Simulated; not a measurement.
# Si3N4 (P6_3/m): the host for defect calculations, part 2 of 3

Before any defect goes in: Si3N4 (P6_3/m) at rest, and how it screens a charge.

Plane-wave PAW DFT, PBE; relaxation of the host's cell and atoms (the session's first sound run).

So far: Starting point; Host cell relaxation.

## 3. Dielectric tensors of the host

The response to a uniform electric field gives the electronic dielectric tensor.

This step: plane-wave PAW DFPT, PBEsol; dielectric tensors, Born charges and zone-centre modes of the host.

The input, eps/input.yaml:

```yaml
crystal:
  lattice:
    - [7.6639217114, 0.0, 0.0]
    - [-3.8319608557, 6.6371508947, 0.0]
    - [0.0, 0.0, 2.9262725668]
  atoms:
    - { symbol: Si, position: [0.2310829752, 0.8249730172, 0.75] }
    - { symbol: Si, position: [0.406109958, 0.2310829752, 0.25] }
    - { symbol: Si, position: [0.8249730172, 0.593890042, 0.25] }
    - { symbol: Si, position: [0.1750269828, 0.406109958, 0.75] }
    - { symbol: Si, position: [0.593890042, 0.7689170248, 0.75] }
    - { symbol: Si, position: [0.7689170248, 0.1750269828, 0.25] }
    - { symbol: "N", position: [0.3333333333, 0.6666666667, 0.75] }
    - { symbol: "N", position: [0.6666666667, 0.3333333333, 0.25] }
    - { symbol: "N", position: [0.9691646987, 0.6699923009, 0.75] }
    - { symbol: "N", position: [0.2991723978, 0.9691646987, 0.25] }
    - { symbol: "N", position: [0.6699923009, 0.7008276022, 0.25] }
    - { symbol: "N", position: [0.3300076991, 0.2991723978, 0.75] }
    - { symbol: "N", position: [0.0308353013, 0.3300076991, 0.25] }
    - { symbol: "N", position: [0.7008276022, 0.0308353013, 0.75] }
basis:
  ecutwfc: 420
hamiltonian:
  xc: pbesol
kpoints:
  mp_grid: { grid: [4, 4, 8] }
scf:
  occupations: { method: fixed }
  max_iter: 100
phonons:
  method: dfpt
  dielectric: true
  rigid_motions: translations
```

Launch:

```sh
> dft run input.yaml --threads 4 --pin off --max-ram 9420MiB --backend cpu --events-out ev --progress --plain --runs-dir out
```

Numbers of over 12 decimals in the logs are rounded to 6 here.

The program printed:

```text
[...]
Crystal: 14 atoms, lattice volume = 148.850 Å³
Basis set: ecut = 420 eV, 2907 PW (Γ), exchange–correlation on 108×108×40 points (8 copies of the dense FFT grid, shifted against one another)
Bands: 46, of which v1, the nominal top of the filled ones, is band 32 counted from 1 (31 counted from 0)
Symmetry: 12 space group operations
k-points: 68 of 128 (irreducible under 1 space group operation, time reversal used)
[...]
SCF iter   1: F=—  HF=-6773.815855 eV  |F-HF|=—  |Δ(HF+E_count)|=         —  Δρ=9.84e-3  dr2=1.38e-1  ethr=1.77e-3  ⟨swp⟩=5.0  Hψ=12896  notcnv=0  defer=775
[...]
SCF iter   9: F=-6773.775828 eV  HF=-6773.775828 eV  |F-HF|=2.18e-11  |Δ(HF+E_count)|=   2.17e-9  Δρ=1.10e-7  dr2=2.04e-11  ethr=1.00e-12  ⟨swp⟩=19.9  Hψ=25050  notcnv=0
SCF 1 converged in 9 iterations: F = -6773.775828 eV  dr2 = 2.04e-11
[...]
NSCF: frozen V_eff on 2 k-points
DFPT response loops at Γ: preconditioner auto → Resta (q_TF=auto, 2.370 Å⁻¹)  ε∞=3.8 (no band partly filled); β = 1.00, the filter's whole step (`scf.mixing.beta` (0.50) is not read by the response loops at its default; [...]
── the response to a field inside a basis, on 4×4×8 k-points: an SCF that follows is theirs, and a resumed run solves both again ──
Bands: 33, of which v1, the nominal top of the filled ones, is band 32 counted from 1 (31 counted from 0)
k-points: 32 of 128 (irreducible under 4 space group operations)
[...]
Eigensolver: Dense (32 Hₖ)
SCF iter   1: F=—  HF=-6773.438900 eV  |F-HF|=—  |Δ(HF+E_count)|=         —  Δρ=5.51e-4  dr2=1.42e-4  ethr=1.00e-1
[...]
SCF iter   5: F=-6773.438962 eV  HF=-6773.438961 eV  |F-HF|=4.59e-8  |Δ(HF+E_count)|=   1.36e-7  Δρ=4.52e-6  dr2=5.94e-8  ethr=8.61e-10
SCF 1 converged in 5 iterations: F = -6773.438962 eV  dr2 = 5.94e-8
[...]
SCF converged after 9 iterations
Free energy (F): -6773.775828 eV
[...]
Internal energy: -6773.775828 eV  (E = F + TS)
E sigma→0 (E₀):  -6773.775828 eV
Fermi energy:    7.919902 eV
[...]
--- Band table (eV; the first three rows and the last of 68) ---
[...]
[... further k-points left out ...]
--- Phonons (Γ-DFPT): 8 representative perturbations + reference, on 68 of 128 k-points (Σ response iterations 29) ---
  k mesh reduced under 1 symmetry operation, with k and −k counted as one. Each operation leaves every solved perturbation unchanged. A smaller set is not considered because the run solves the response to a homogeneous field
  ASR residual: 3.615e-5 → 0.000e0 eV/Å²; symmetrization residual: 6.780e-6 eV/Å²
  ASR residual per site (eV/Å²): 1.53e-5 1.31e-5 2.08e-5 2.08e-5 1.31e-5 1.53e-5 3.16e-5 3.16e-5 3.26e-5 3.61e-5 3.04e-5 3.04e-5 3.26e-5 3.61e-5
  Γ frequencies (cm⁻¹): 0.00 0.00 0.00 176.14 176.14 195.15 216.85 216.85 241.50 260.88 294.08 294.08 352.94 389.57 405.15 405.15 426.89 426.89 435.27 535.71 545.29 545.29 591.77 591.77 627.46 699.11 821.43 830.53 830.53 833.76 833.76 847.25 858.07 858.07 [...]
  ε∞ (high-frequency dielectric tensor):
        4.313224     0.000000     0.000000
        0.000000     4.313224     0.000000
        0.000000     0.000000     4.393393
  ε⁰ (static dielectric tensor: ions relaxed, cell fixed):
        8.317701     0.000000    -0.000000
        0.000000     8.317701     0.000000
       -0.000000     0.000000     8.276609
  ε⁰ − ε∞ (ionic part):
        4.004477     0.000000    -0.000000
        0.000000     4.004477     0.000000
       -0.000000     0.000000     3.883216
  softest optical mode at Γ: 176.14 cm⁻¹; the repairs (sum rule, projections) moved no ω² at Γ by more than (2.51 cm⁻¹)²
  Born effective charges Z* (e; rows j = field, columns β = displacement):
    site 0:
         3.39414    0.22094    0.00000
         0.19137    3.31785    0.00000
         0.00000   -0.00000    3.40160
    site 1:
         3.15839   -0.05526    0.00000
        -0.08483    3.55360   -0.00000
        -0.00000   -0.00000    3.40160
    site 2:
         3.51546   -0.12133    0.00000
        -0.15090    3.19653    0.00000
         0.00000   -0.00000    3.40160
    site 3:
         3.51546   -0.12133    0.00000
        -0.15090    3.19653    0.00000
         0.00000   -0.00000    3.40160
    site 4:
         3.15839   -0.05526    0.00000
        -0.08483    3.55360   -0.00000
        -0.00000   -0.00000    3.40160
    site 5:
         3.39414    0.22094    0.00000
         0.19137    3.31785    0.00000
         0.00000   -0.00000    3.40160
    site 6:
        -2.96369   -0.05948   -0.00000
         0.05948   -2.96369   -0.00000
        -0.00000    0.00000   -1.71496
    site 7:
        -2.96369   -0.05948   -0.00000
         0.05948   -2.96369   -0.00000
        -0.00000   -0.00000   -1.71496
    site 8:
        -2.71593   -0.72430    0.00000
        -0.73438   -2.02028    0.00000
        -0.00000    0.00000   -2.82995
    site 9:
        -1.56256    0.06848    0.00000
         0.05840   -3.17364    0.00000
         0.00000   -0.00000   -2.82995
    site 10:
        -2.82581    0.67093   -0.00000
[...]
site 11:
[...]
site 12:
[...]
site 13:
[...]
Z* charge neutrality: 2.770e-2 e pre-enforcement
  solved inside a basis spanned on kpoints, on 4×4×8 k-points, its susceptibility summed on 6×6×12: ε∞ is read to err by 2.9e-2, Z* by 2.0e-2 e (field_mesh: kpoints solves on kpoints); Z* is corrected for what the basis lacks
  optical modes at Γ without the LO–TO term, one row a degenerate level:
      ω (cm⁻¹)  modes    IR ((D/Å)²/amu)
[...]
optical modes at Γ + LO–TO along q̂ = [1.0000, 0.0000, 0.0000]:
      ω (cm⁻¹)  modes    IR ((D/Å)²/amu)
[...]
optical modes at Γ + LO–TO along q̂ = [0.0000, 1.0000, 0.0000]:
      ω (cm⁻¹)  modes    IR ((D/Å)²/amu)
[...]
optical modes at Γ + LO–TO along q̂ = [0.0000, 0.0000, 1.0000]:
      ω (cm⁻¹)  modes    IR ((D/Å)²/amu)
[...]
627.46      1             0.0000
        699.11      1             0.0000
        830.53      2             0.0000
        833.76      2             0.0000
        847.25      1             0.0000
        858.07      2           234.3150
        889.40      2             0.0000
        902.60      1             0.0000
        988.90      2            11.6607
       1001.75      2             0.0000
       1022.62      1             0.0000
       1065.65      1           143.4147
```

It took 3.5 min on 4 threads of Arm Neoverse V1, shared host; peak memory 2.1 GiB; 14 min of CPU time.

Electronic dielectric tensor:

```
4.31 0.00 0.00
0.00 4.31 0.00
0.00 0.00 4.39
```

Static dielectric tensor:

```
8.32 0.00 0.00
0.00 8.32 0.00
0.00 0.00 8.28
```

The principal values of the electronic dielectric tensor are 4.31, 4.31 and 4.39. The principal values of the static dielectric tensor are 8.28, 8.32 and 8.32.

## 4. Defect free supercell relaxed in its symmetry

This step: plane-wave PAW DFT, PBE; relaxation of the defect-free supercell in its symmetry.

System of this step: Si3N4 (P6_3/m). The cell holds 42 atoms: 18 Si and 24 N. Cell: a = 7.664 Å, b = 7.664 Å, c = 8.779 Å, α = 90.0°, β = 90.0°, γ = 120.0°.

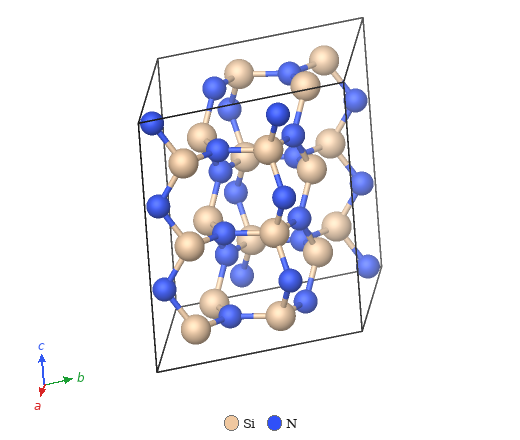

The cell of this step (silicon light orange, nitrogen blue).

The input, pristine.symmetric/input.yaml:

```yaml
crystal:
  lattice:
    - [7.6639217114, 0.0, 0.0]
    - [-3.8319608557, 6.6371508947, 0.0]
    - [0.0, 0.0, 8.7788177005]
  atoms:
    - { symbol: Si, position: [0.2310829752, 0.8249730172, 0.25] }
    - { symbol: Si, position: [0.406109958, 0.2310829752, 0.0833333333] }
    - { symbol: Si, position: [0.8249730172, 0.593890042, 0.0833333333] }
    - { symbol: Si, position: [0.1750269828, 0.406109958, 0.25] }
    - { symbol: Si, position: [0.593890042, 0.7689170248, 0.25] }
    - { symbol: Si, position: [0.7689170248, 0.1750269828, 0.0833333333] }
    - { symbol: "N", position: [0.3333333333, 0.6666666667, 0.25] }
    - { symbol: "N", position: [0.6666666667, 0.3333333333, 0.0833333333] }
    - { symbol: "N", position: [0.9691646987, 0.6699923009, 0.25] }
    - { symbol: "N", position: [0.2991723978, 0.9691646987, 0.0833333333] }
    - { symbol: "N", position: [0.6699923009, 0.7008276022, 0.0833333333] }
    - { symbol: "N", position: [0.3300076991, 0.2991723978, 0.25] }
    - { symbol: "N", position: [0.0308353013, 0.3300076991, 0.0833333333] }
    - { symbol: "N", position: [0.7008276022, 0.0308353013, 0.25] }
    - { symbol: Si, position: [0.2310829752, 0.8249730172, 0.5833333333] }
    - { symbol: Si, position: [0.406109958, 0.2310829752, 0.4166666667] }
    - { symbol: Si, position: [0.8249730172, 0.593890042, 0.4166666667] }
    - { symbol: Si, position: [0.1750269828, 0.406109958, 0.5833333333] }
    - { symbol: Si, position: [0.593890042, 0.7689170248, 0.5833333333] }
    - { symbol: Si, position: [0.7689170248, 0.1750269828, 0.4166666667] }
    - { symbol: "N", position: [0.3333333333, 0.6666666667, 0.5833333333] }
    - { symbol: "N", position: [0.6666666667, 0.3333333333, 0.4166666667] }
    - { symbol: "N", position: [0.9691646987, 0.6699923009, 0.5833333333] }
    - { symbol: "N", position: [0.2991723978, 0.9691646987, 0.4166666667] }
    - { symbol: "N", position: [0.6699923009, 0.7008276022, 0.4166666667] }
    - { symbol: "N", position: [0.3300076991, 0.2991723978, 0.5833333333] }
    - { symbol: "N", position: [0.0308353013, 0.3300076991, 0.4166666667] }
    - { symbol: "N", position: [0.7008276022, 0.0308353013, 0.5833333333] }
    - { symbol: Si, position: [0.2310829752, 0.8249730172, 0.9166666667] }
    - { symbol: Si, position: [0.406109958, 0.2310829752, 0.75] }
    - { symbol: Si, position: [0.8249730172, 0.593890042, 0.75] }
    - { symbol: Si, position: [0.1750269828, 0.406109958, 0.9166666667] }
    - { symbol: Si, position: [0.593890042, 0.7689170248, 0.9166666667] }
    - { symbol: Si, position: [0.7689170248, 0.1750269828, 0.75] }
    - { symbol: "N", position: [0.3333333333, 0.6666666667, 0.9166666667] }
    - { symbol: "N", position: [0.6666666667, 0.3333333333, 0.75] }
    - { symbol: "N", position: [0.9691646987, 0.6699923009, 0.9166666667] }
    - { symbol: "N", position: [0.2991723978, 0.9691646987, 0.75] }
    - { symbol: "N", position: [0.6699923009, 0.7008276022, 0.75] }
    - { symbol: "N", position: [0.3300076991, 0.2991723978, 0.9166666667] }
    - { symbol: "N", position: [0.0308353013, 0.3300076991, 0.75] }
    - { symbol: "N", position: [0.7008276022, 0.0308353013, 0.9166666667] }
basis:
  ecutwfc: 420
  xc_grid: 2
hamiltonian:
  xc: pbe
kpoints:
  mp_grid: { grid: [1, 1, 1] }
scf:
  occupations: { method: fermi_dirac, width: 0.01 }
  max_iter: 100
  lower_state_search: "off"
output:
  forces: true
relax:
  f_tol: 0.015
  max_steps: 60
  escape_saddle: false
checkpoint:
  write: "../pristine.symmetric.run"
  compress: false
  write_wavefunctions: false
  write_every: 100000
```

The program printed:

```text
[...]
Crystal: 42 atoms, lattice volume = 446.549 Å³
Basis set: ecut = 420 eV, 8723 PW (Γ), exchange–correlation on 108×108×120 points (8 copies of the dense FFT grid, shifted against one another)
Bands: 138, of which v1, the nominal top of the filled ones, is band 96 counted from 1 (95 counted from 0)
Symmetry: 36 space group operations
[...]
k-points: 1
[...]
SCF iter   1: F=—  HF=-20703.858701 eV  |F-HF|=—  |Δ(HF+E_count)|=         —  Δρ=3.75e-3  dr2=4.19e-2  ethr=1.77e-3  ⟨swp⟩=6.0  Hψ=663  notcnv=0  defer=15
[...]
SCF iter   6: F=-20703.857957 eV  HF=-20703.857956 eV  |F-HF|=3.39e-7  |Δ(HF+E_count)|=   7.10e-6  Δρ=2.14e-5  dr2=2.42e-6  ethr=2.93e-9  ⟨swp⟩=4.0  Hψ=430  notcnv=0
SCF 1 converged in 6 iterations: F = -20703.857957 eV  dr2 = 2.42e-6
[...]
relax step   1: F+E_penalty+E_count = -20703.85795678 eV  Δ(F+E_penalty+E_count) = +0.000e0 eV  max|allowed force component| = 1.103e-1 eV/Å  Δτ_max = 0.0000 Å  (6 SCF iters, dr2 threshold 5.63e-6 eV, accepted)
[...]
relax step   2: F+E_penalty+E_count = -20703.87981397 eV  Δ(F+E_penalty+E_count) = -2.186e-2 eV  max|allowed force component| = 5.742e-2 eV/Å  Δτ_max = 0.0124 Å  (6 SCF iters, dr2 threshold 7.60e-7 eV, accepted)
SCF iter   1: F=—  HF=-20703.886404 eV  |F-HF|=—  |Δ(HF+E_count)|=         —  Δρ=1.37e-3  dr2=6.64e-3  ethr=3.50e-5  ⟨swp⟩=3.0  Hψ=271  notcnv=0  defer=38
[...]
SCF iter   6: F=-20703.883957 eV  HF=-20703.883957 eV  |F-HF|=1.39e-8  |Δ(HF+E_count)|=   1.85e-7  Δρ=4.42e-6  dr2=9.65e-8  ethr=5.21e-11  ⟨swp⟩=5.0  Hψ=431  notcnv=0
SCF 3 converged in 6 iterations: F = -20703.883957 eV  dr2 = 9.65e-8
relax step   3: F+E_penalty+E_count = -20703.88395722 eV  Δ(F+E_penalty+E_count) = -4.143e-3 eV  max|allowed force component| = 8.029e-3 eV/Å  Δτ_max = 0.0075 Å  (6 SCF iters, accepted)
SCF converged after 6 iterations
Free energy (F): -20703.883957 eV
[...]
Internal energy: -20703.883957 eV  (E = F + TS)
E sigma→0 (E₀):  -20703.883957 eV
Fermi energy:    10.097925 eV
[...]
--- Forces (eV/Å), atoms counted from 1 ---
  atom   1  Si     0.00009910    -0.00802889    -0.00000000
  atom   2  Si     0.00700277    -0.00392862    -0.00000000
  atom   3  Si    -0.00690367    -0.00410026    -0.00000000
  atom   4  Si     0.00690367     0.00410026     0.00000000
  atom   5  Si    -0.00700277     0.00392862     0.00000000
  atom   6  Si    -0.00009910     0.00802889    -0.00000000
  atom   7  N      0.00000000    -0.00000000    -0.00000000
  atom   8  N     -0.00000000     0.00000000     0.00000000
  atom   9  N      0.00546598     0.00144412     0.00000000
  atom  10  N      0.00148235     0.00545574     0.00000000
  atom  11  N      0.00398363    -0.00401162    -0.00000000
  atom  12  N     -0.00398363     0.00401162    -0.00000000
  atom  13  N     -0.00546598    -0.00144412    -0.00000000
  atom  14  N     -0.00148235    -0.00545574    -0.00000000
  atom  15  Si     0.00009910    -0.00802889    -0.00000000
  atom  16  Si     0.00700277    -0.00392862     0.00000000
  atom  17  Si    -0.00690367    -0.00410026    -0.00000000
  atom  18  Si     0.00690367     0.00410026     0.00000000
  atom  19  Si    -0.00700277     0.00392862    -0.00000000
  atom  20  Si    -0.00009910     0.00802889    -0.00000000
  atom  21  N      0.00000000    -0.00000000     0.00000000
  atom  22  N     -0.00000000     0.00000000     0.00000000
  atom  23  N      0.00546598     0.00144412    -0.00000000
  atom  24  N      0.00148235     0.00545574    -0.00000000
  atom  25  N      0.00398363    -0.00401162     0.00000000
  atom  26  N     -0.00398363     0.00401162    -0.00000000
  atom  27  N     -0.00546598    -0.00144412    -0.00000000
  atom  28  N     -0.00148235    -0.00545574    -0.00000000
  atom  29  Si     0.00009910    -0.00802889    -0.00000000
  atom  30  Si     0.00700277    -0.00392862    -0.00000000
  atom  31  Si    -0.00690367    -0.00410026    -0.00000000
  atom  32  Si     0.00690367     0.00410026    -0.00000000
  atom  33  Si    -0.00700277     0.00392862     0.00000000
  atom  34  Si    -0.00009910     0.00802889     0.00000000
  atom  35  N      0.00000000    -0.00000000     0.00000000
  atom  36  N     -0.00000000     0.00000000    -0.00000000
  atom  37  N      0.00546598     0.00144412     0.00000000
  atom  38  N      0.00148235     0.00545574     0.00000000
  atom  39  N      0.00398363    -0.00401162     0.00000000
  atom  40  N     -0.00398363     0.00401162     0.00000000
  atom  41  N     -0.00546598    -0.00144412     0.00000000
  atom  42  N     -0.00148235    -0.00545574     0.00000000
  max |Σ_I F_I| component: 4.99e-18 eV/Å
--- Relaxed structure (3 steps of the walk, 3 accepted, 0 SCFs on fresh bases) ---
  F+E_penalty+E_count = -20703.88395722 eV   max|allowed force component| = 8.029e-3 eV/Å
  atoms:
    - { symbol: Si, position: [0.228350, 0.822924, 0.25] }
    - { symbol: Si, position: [0.405426, 0.228350, 0.083333] }
    - { symbol: Si, position: [0.822924, 0.594574, 0.083333] }
    - { symbol: Si, position: [0.177076, 0.405426, 0.25] }
    - { symbol: Si, position: [0.594574, 0.771650, 0.25] }
    - { symbol: Si, position: [0.771650, 0.177076, 0.083333] }
    - { symbol: N, position: [0.333333, 0.666667, 0.25] }
    - { symbol: N, position: [0.666667, 0.333333, 0.083333] }
    - { symbol: N, position: [0.966515, 0.669877, 0.25] }
    - { symbol: N, position: [0.296638, 0.966515, 0.083333] }
    - { symbol: N, position: [0.669877, 0.703362, 0.083333] }
    - { symbol: N, position: [0.330123, 0.296638, 0.25] }
    - { symbol: N, position: [0.033485, 0.330123, 0.083333] }
    - { symbol: N, position: [0.703362, 0.033485, 0.25] }
    - { symbol: Si, position: [0.228350, 0.822924, 0.583333] }
    - { symbol: Si, position: [0.405426, 0.228350, 0.416667] }
    - { symbol: Si, position: [0.822924, 0.594574, 0.416667] }
    - { symbol: Si, position: [0.177076, 0.405426, 0.583333] }
    - { symbol: Si, position: [0.594574, 0.771650, 0.583333] }
    - { symbol: Si, position: [0.771650, 0.177076, 0.416667] }
    - { symbol: N, position: [0.333333, 0.666667, 0.583333] }
    - { symbol: N, position: [0.666667, 0.333333, 0.416667] }
    - { symbol: N, position: [0.966515, 0.669877, 0.583333] }
    - { symbol: N, position: [0.296638, 0.966515, 0.416667] }
    - { symbol: N, position: [0.669877, 0.703362, 0.416667] }
    - { symbol: N, position: [0.330123, 0.296638, 0.583333] }
    - { symbol: N, position: [0.033485, 0.330123, 0.416667] }
    - { symbol: N, position: [0.703362, 0.033485, 0.583333] }
    - { symbol: Si, position: [0.228350, 0.822924, 0.916667] }
    - { symbol: Si, position: [0.405426, 0.228350, 0.75] }
    - { symbol: Si, position: [0.822924, 0.594574, 0.75] }
    - { symbol: Si, position: [0.177076, 0.405426, 0.916667] }
    - { symbol: Si, position: [0.594574, 0.771650, 0.916667] }
    - { symbol: Si, position: [0.771650, 0.177076, 0.75] }
    - { symbol: N, position: [0.333333, 0.666667, 0.916667] }
    - { symbol: N, position: [0.666667, 0.333333, 0.75] }
    - { symbol: N, position: [0.966515, 0.669877, 0.916667] }
    - { symbol: N, position: [0.296638, 0.966515, 0.75] }
    - { symbol: N, position: [0.669877, 0.703362, 0.75] }
    - { symbol: N, position: [0.330123, 0.296638, 0.916667] }
    - { symbol: N, position: [0.033485, 0.330123, 0.75] }
    - { symbol: N, position: [0.703362, 0.033485, 0.916667] }
```

It took 3.4 s on 4 threads; peak memory 0.51 GiB.

The steps of the relaxation:

```csv
step,energy less that of the first step (eV),largest force component (eV/Å)
1,0.0000,0.1103
2,-0.0219,0.0574
3,-0.0260,0.0080
```

Forces are held to the 36 operations that the run works with; a distortion that breaks them can't arise in this run.

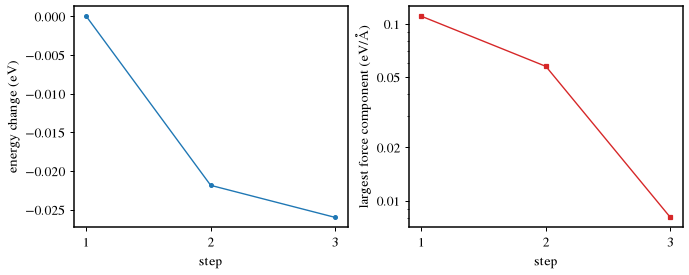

Energy and largest force along the relaxation.

The atoms that moved most (Å):

```csv
atom,dx,dy,dz,length
N9,-0.020,-0.001,0.000,0.020
N23,-0.020,-0.001,0.000,0.020
N37,-0.020,-0.001,0.000,0.020
N27,0.020,0.001,0.000,0.020
N41,0.020,0.001,0.000,0.020
N13,0.020,0.001,0.000,0.020
N14,0.009,0.018,0.000,0.020
N28,0.009,0.018,0.000,0.020
```

The relaxation ends 0.6 meV an atom lower, with a largest force component of 0.0080 eV/Å.

(Continued in part 3 of 3.)

[Logs are printed without paths, hosts, clocks, repeated set-up lines and the standing remarks that a program may print on its own settings, such as how far it seeks lower states.]

[Hosts, paths, dates, database ids (printed as entryN), source tags and the programs' standing remarks are cut or masked in the printed files.]

[Runs of the host that timed out are not shown.]

[For some hosts the program warned that the k-mesh of the response run may be too coarse for force constants and the static dielectric constant; such warnings are not always shown.]
